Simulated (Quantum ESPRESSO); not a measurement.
# CaO (Lime): vibrational entropy S against temperature, fitted and tested on a withheld row

System: CaO (Lime), 1 Ca and 1 O in the cell, space group Fm-3m. Cell as run: a = 3.326, b = 3.326, c = 3.326 Å, angles 60.0, 60.0, 60.0°, 2 atoms. From the study “CaO (Lime): phonons by linear response”.

Method: DFT LDA, scalar-relativistic, plane waves, PseudoDojo norm-conserving pseudopotentials (Quantum ESPRESSO 7.5). Settings shared by all rows: cutoff 92 Ry, 8×8×8 k-mesh, fixed occupations, 4×4×4 q-mesh, acoustic sum rule “simple”, DOS mesh 17×17×17. These are harmonic frequencies at zero temperature: anharmonic shifts and linewidths and thermal expansion are left out.

Harmonic thermodynamic functions per atom, summed over the density of states scaled to three modes an atom; melting is ignored.

The table, with one value held back:

```
temperature (K)  vibrational entropy S (J/mol-atom/K)
              0                                  0.00
             50                                  0.37
            100                                  3.07
            200                                 11.67
            300                                 19.41
            400                                 25.65
            500                                 30.77
            600                                 35.06
            700                                 38.76
            800                                 41.99
            900                                 44.86
           1000                                     ?
```

**Question.** What vibrational entropy S should the row at temperature = 1000 K hold? Fit a suitable law to the other rows.

**Law.** At high temperature the harmonic entropy is S = 3R [ln(T/θ₀) + 1] + b/T², with kθ₀ the geometric mean of ħω, so S − 3R ln T is a straight line in 1/T² (3R = 24.943 J/(mol K), T in K). Only rows from 300 K up are used. In symbols, S − 3R ln T = c0 + c1 (10⁴/T²), with vibrational entropy S in J/mol-atom/K.

**Fit.** Least squares on 7 rows: the means are 0.0413953 for 10⁴/T² and -124.23 for S − 3R ln T; the sums about the means are Sxx = 0.00744136 and Sxy = 0.147277. So c1 = Sxy/Sxx = 19.7916 and c0 = -124.23 − c1 × 0.0413953 = -125.05.

```
temperature (K)    10⁴/T²  S − 3R ln T  computed     fit  computed − fit
            300   0.11111    -122.8617     19.41  19.421          -0.011
            400    0.0625    -123.7975     25.65  25.634           0.016
            500      0.04    -124.2435     30.77  30.755           0.015
            600  0.027778    -124.5012     35.06  35.061          -0.001
            700  0.020408    -124.6462     38.76  38.760           0.000
            800  0.015625    -124.7469     41.99  41.996          -0.006
            900  0.012346    -124.8149     44.86  44.869          -0.009
```

The intercept is 3R (1 − ln θ₀), so θ₀ = exp(1 − c0/3R) = 409 K, or 284 cm⁻¹.

**Prediction.** At temperature = 1000 K, 10⁴/T² = 0.01, the fit gives S − 3R ln T = -124.8521, so the law predicts 47.451 J/mol-atom/K. The computed value is 47.43 J/mol-atom/K, 0.021 below the prediction (under 0.1 % of it). The row lies beyond the fitted rows, so this is an extrapolation.

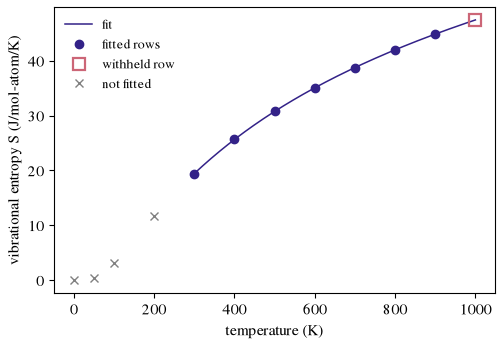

The rows, the fitted law and the withheld row.

Wall times in the study that this comes from, which may hold more runs than are used here (LDA, CaO, 2 atoms, k-mesh 8×8×8, cutoff 92 Ry), on shared hosts:

| program | run | q-mesh | hardware | wall time |
| --- | --- | --- | --- | --- |
| Quantum ESPRESSO's pw.x | SCF | – | 4 MPI ranks of Arm Neoverse V2 | 5.9 s |
| Quantum ESPRESSO's ph.x | phonons by linear response | 4×4×4 | 4 MPI ranks of Arm Neoverse V2 | 26 min |
| Quantum ESPRESSO's matdyn.x | phonon density of states | 4×4×4 | 1 thread of Arm Neoverse V2 | 5.5 s |

Each time is that of one step. Some steps read the files of earlier runs, which need not all be listed here.

[Host names and launcher messages were left out of these logs when they were recorded.]

[Logs are printed without paths, hosts, clocks, repeated set-up lines and the standing remarks that a program may print on its own settings, such as how far it seeks lower states.]

[Hosts, paths, dates, database ids (printed as entryN), source tags and the programs' standing remarks are cut or masked in the printed files.]
